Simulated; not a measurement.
# Na_Li (0) in a 54-atom cell of LiF (Fm-3m), part 2 of 2

Wanted: the geometry of Na_Li at charge 0 in LiF (Fm-3m), and the states that it brings. We take a cell of 54 host atoms with 1 Li taken out and 1 Na put in.

Plane-wave PAW DFT, PBEsol; relaxation and single points of a defect supercell.

So far: The structure; Relaxation, PBEsol.

**3. Single point**

Level of this step: plane-wave PAW DFT, PBEsol; single point of a neutral defect supercell on the structure relaxed with PBEsol; PAW set soft_1.

The relaxed structure is kept and the sampling changed to a 2×2×2 shifted mesh. This run also reports how far each state near the gap is spread.

The sampling is now a 2×2×2 shifted mesh.

Contents of q0.point/input.yaml:

```yaml
crystal:
  checkpoint: "../q0.relax.run"
  host: checkpoint
basis:
  ecutwfc: 420
  xc_grid: 2
hamiltonian:
  xc: pbesol
  pseudopotentials: { kind: paw, paw: { folder: soft_1 }, xc_functional: pbe }
kpoints:
  mp_grid: { grid: [2, 2, 2], shift: [0.5, 0.5, 0.5] }
scf:
  occupations: { method: fermi_dirac, width: 0.01 }
  max_iter: 60
output:
  forces: true
  eigenvalues: true
  charged_corrections:
    epsilon: 2.09
    static_epsilon: 9.46
    defect_position: [0.666667, 0.666667, 0.333333]
  eigenstates: { localisation: true }
  populations: true
  band_densities: [{ bands: [v1, v1] }, { bands: [c1, c1] }]
  write_density: true
  write_potential: true
  volumetric_format: npy
checkpoint:
  read: "../q0.relax.run"
  write: "../q0.point.run"
  compress: false
  write_wavefunctions: false
  write_every: 100000
```

Run with:

```
> dft run input.yaml --threads 4 --pin off --max-ram 7536MiB --backend cpu --events-out ev --progress --plain --runs-dir out
```

Numbers of over 12 decimals in the logs are rounded to 6 here.

Output:

```text
[...]
crystal.checkpoint: the structure is that of <dir>, a `relax` run, at its step 5: its result, under pbesol at a charge of 0 e; 54 atoms read, 0 with a starting moment; crystal.structure_sha256 for this input is
[...]
Crystal: 54 atoms, lattice volume = 434.138 Å³
Basis set: ecut = 420 eV, 8441 PW (Γ), exchange–correlation on 120×120×120 points (8 copies of the dense FFT grid, shifted against one another)
Bands: 192, of which v1, the nominal top of the filled ones, is band 138 counted from 1 (137 counted from 0)
Symmetry: 1 space group operations
[...]
k-points: 4 of 8 (time reversal used)
[...]
iter 1 solved again at ethr=8.24e-7 eV; its pass at ethr=3.10e-3 eV (dr2=2.27e-3 eV) is discarded
[...]
SCF iter   5: F=-28448.975029 eV  HF=-28448.975030 eV  |F-HF|=4.73e-8  |Δ(HF+E_count)|=   5.61e-7  Δρ=5.09e-6  dr2=5.85e-8  ethr=3.62e-11  ⟨swp⟩=23.8  Hψ=6138  notcnv=0
SCF 1 converged in 5 iterations: F = -28448.975029 eV  dr2 = 5.85e-8
[...]
SCF converged after 5 iterations
Free energy (F): -28448.975029 eV
[...]
Internal energy: -28448.975029 eV  (E = F + TS)
E sigma→0 (E₀):  -28448.975029 eV
Fermi energy:    5.764972 eV
[...]
--- Forces (eV/Å), atoms counted from 1 ---
  atom   1  Li     0.00033586     0.00019851     0.00029458
  atom   2  F     -0.00217959    -0.00258396    -0.00003781
  [... 25 atoms left out ...]
  atom  28  F      0.00095584     0.00065994     0.00247273
  [... 3 atoms left out ...]
  atom  32  F      0.00093748     0.00249947     0.00026155
  atom  33  Li     0.00026855    -0.00015596     0.00001855
  atom  34  F     -0.00280025    -0.00045956    -0.00106283
  [... 9 atoms left out ...]
  atom  44  F      0.00200407     0.00096913     0.00088218
  atom  45  Li    -0.00053154    -0.00000416    -0.00015602
  atom  46  F     -0.00090182    -0.00238501    -0.00011191
  [... 2 atoms left out ...]
  atom  49  Li    -0.00010167    -0.00045675    -0.00024538
  atom  50  F     -0.00105604    -0.00005932    -0.00237833
  atom  51  Na    -0.00085612    -0.00062311     0.00048917
  [... 3 atoms left out ...]
  max |Σ_I F_I| component: 1.62e-6 eV/Å
--- Band table (eV) ---
[...]
[... further k-points left out ...]
--- Löwdin populations: 54 sites ---
  site symbol       q [e]
     0     Li      2.2210
     1      F      7.7208
  [... 25 atoms left out ...]
    27      F      7.7238
  [... 3 atoms left out ...]
    31      F      7.7238
    32     Li      2.2196
    33      F      7.7238
  [... 9 atoms left out ...]
    43      F      7.7238
    44     Li      2.2196
    45      F      7.7238
  [... 2 atoms left out ...]
    48     Li      2.2196
    49      F      7.7238
    50     Na      8.2203
  [... 3 atoms left out ...]
  spilling = 0.005748 (of n_electrons = 276.000000)
--- Band densities, each state counted as filled ---
  window                                       electrons  max residual (eV)  cut levels
  bands: [v1, v1]                               2.000000             1.7e-9           1
  bands: [c1, c1]                               2.000000             4.7e-4           0
```

Elapsed: 28 s, on 4 threads of Arm Neoverse V1, shared host; peak memory 1.8 GiB; 1.7 min of CPU time.

Under PBEsol at a 2×2×2 shifted mesh the largest force component on this structure is 0.00 eV/Å.

States next to the filling edge at the first k-point, on the run's own zero (eigenstates.tsv). The participation number counts the atoms that a state is spread over, of 54; bands count from 0.

| spin | band | energy (eV) | occupation | participation | largest share on | share |
| --- | --- | --- | --- | --- | --- | --- |
| both | 132 | 0.974 | 2.00 | 25.0 | F20 | 0.07 |
| both | 133 | 1.001 | 2.00 | 24.3 | F14 | 0.05 |
| both | 134 | 1.032 | 2.00 | 28.3 | F12 | 0.05 |
| both | 135 | 1.032 | 2.00 | 28.3 | F24 | 0.05 |
| both | 136 | 1.141 | 2.00 | 27.8 | F18 | 0.05 |
| both | 137 | 1.141 | 2.00 | 27.8 | F32 | 0.05 |
| both | 138 | 10.380 | 0.00 | 51.3 | Na51 | 0.04 |
| both | 139 | 11.425 | 0.00 | 48.9 | F6 | 0.04 |
| both | 140 | 11.789 | 0.00 | 48.8 | F6 | 0.03 |
| both | 141 | 11.930 | 0.00 | 50.3 | F52 | 0.03 |
| both | 142 | 12.051 | 0.00 | 47.3 | F16 | 0.03 |

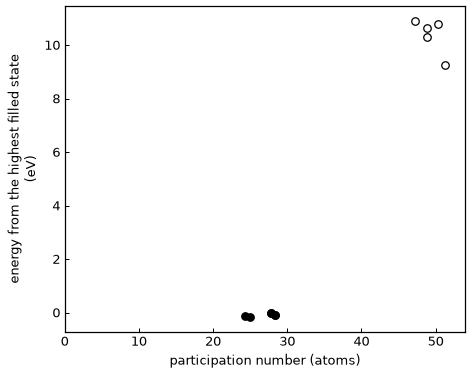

States next to the filling edge at the first k-point: energy against spread. Filled marks are occupied, open marks empty.

Under PBEsol at the first k-point of a 2×2×2 shifted mesh, the highest filled state is spread over 28 of 54 atoms, and the lowest empty one, 9.24 eV above it, is spread over 51 of 54 atoms.

Löwdin populations of the atoms near the centre, and their excess over far atoms of the same element, which can also hold differences between inequivalent host sites (the log counts sites from 0):

| atom | distance from the centre (Å) | electrons | excess |
| --- | --- | --- | --- |
| Na51 | 0.00 | 8.220 | - |
| F28 | 2.12 | 7.724 | 0.003 |
| F44 | 2.12 | 7.724 | 0.003 |
| F32 | 2.12 | 7.724 | 0.003 |
| F46 | 2.12 | 7.724 | 0.003 |
| F34 | 2.12 | 7.724 | 0.003 |
| F50 | 2.12 | 7.724 | 0.003 |
| Li45 | 2.86 | 2.220 | -0.001 |

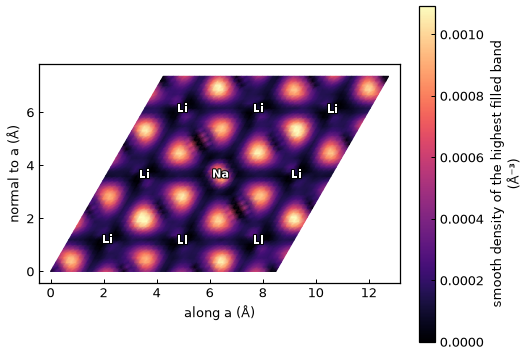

Smooth density of the highest filled band in the ac plane at fractional y = 0.667, through the centre, with atoms of Li and Na within 0.45 Å of it.

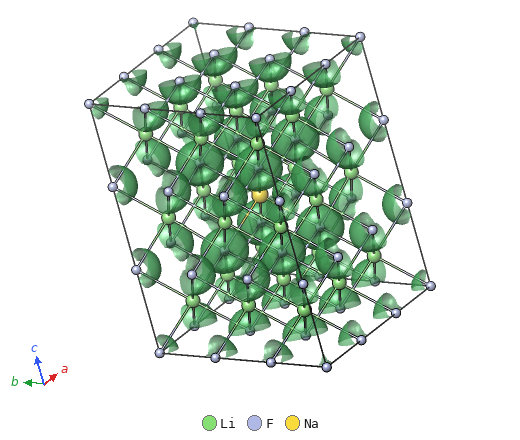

Surface of smooth density of the highest filled band = 0.015 Å⁻³, which holds about 70 % of the integral of its size. Bonds to atoms that aren't drawn are left out.

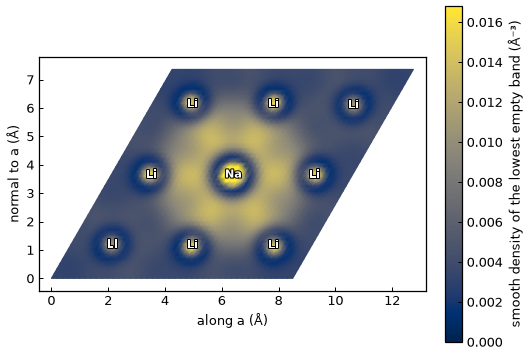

Smooth density of the lowest empty band in the ac plane at fractional y = 0.667, through the centre, with atoms of Li and Na within 0.45 Å of it.

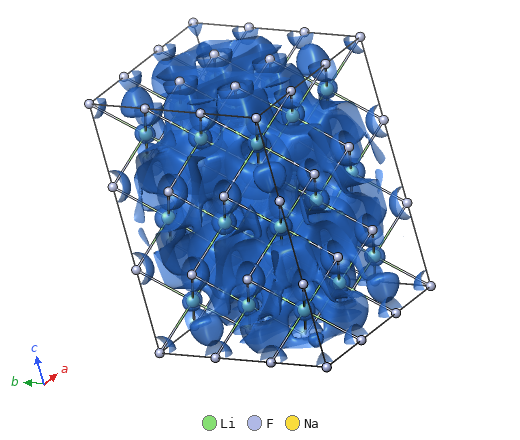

Surface of smooth density of the lowest empty band = 0.0042 Å⁻³, which holds about 70 % of the integral of its size. Bonds to atoms that aren't drawn are left out.

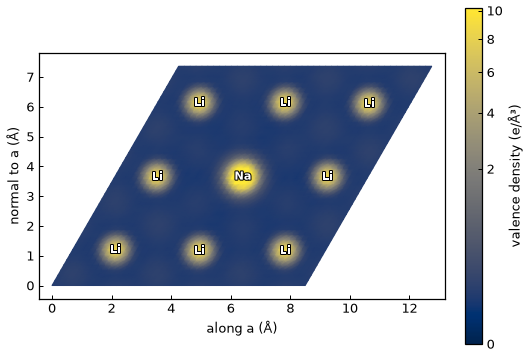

Valence density in the ac plane at fractional y = 0.667, through the centre, with atoms of Li and Na within 0.45 Å of it. It is the smooth field of the valence electrons, not physical close to the nuclei. The colour scale is stretched toward low values.

From the caveats of place-levels on the PBEsol run of this state at a 2×2×2 shifted mesh, each cut to its opening words:

- charge 0: its alignment with the host at atomic sites is doubtful: the cell is too small to show whether the defect's potential has decayed: take a larger one

**4. Outcome**

- charge: 0
- total moment: none, the run has no spin polarisation
- energy gained in the first finished relaxation of this state as set up: 0.62 eV, from the randomly displaced start
- largest displacement from the ideal sites: 0.12 Å
- neighbours of Na51: F 2.12, F 2.12, F 2.12, F 2.12, F 2.12, F 2.12 Å
- move of Na51 off its site: 0.00 Å
- highest filled state at the first k-point: spread over 28 of 54 atoms
- lowest empty state at the first k-point: 9.24 eV above it, spread over 51 of 54 atoms

In words: At charge 0 the cell relaxes by 0.62 eV from its start (a figure that depends in part on that start) in its first finished relaxation; after the last one (PBEsol) atoms stand up to 0.12 Å from the ideal sites; at the first k-point the highest filled state is spread over 28 of 54 atoms and the lowest empty one lies 9.24 eV above it. place-levels (PBEsol) holds charge 0 at 0 μB, and puts (+1/0) at 0.00 eV (with band filling) and (0/−1) at 9.13 eV (with band filling) above the valence top, with a gap of 9.06 eV. The energy fell by 0.619 eV from the randomly displaced start; against the sites as typed, F34 ends farthest off, by 0.12 Å, once the mean shift is taken out. Limits: the images are only 8.5 Å apart; PBEsol makes the gap too small and tends to spread out bound carriers.

[Logs are printed without paths, hosts, clocks, repeated set-up lines and the standing remarks that a program may print on its own settings, such as how far it seeks lower states.]

[Hosts, paths, dates, database ids (printed as entryN), source tags and the programs' standing remarks are cut or masked in the printed files.]

[A defect's name tells the site on which it was built; relaxed atoms can leave that site.]

[For some hosts the program warned that the k-mesh of the response run may be too coarse for force constants and the static dielectric constant; such warnings are not shown here.]
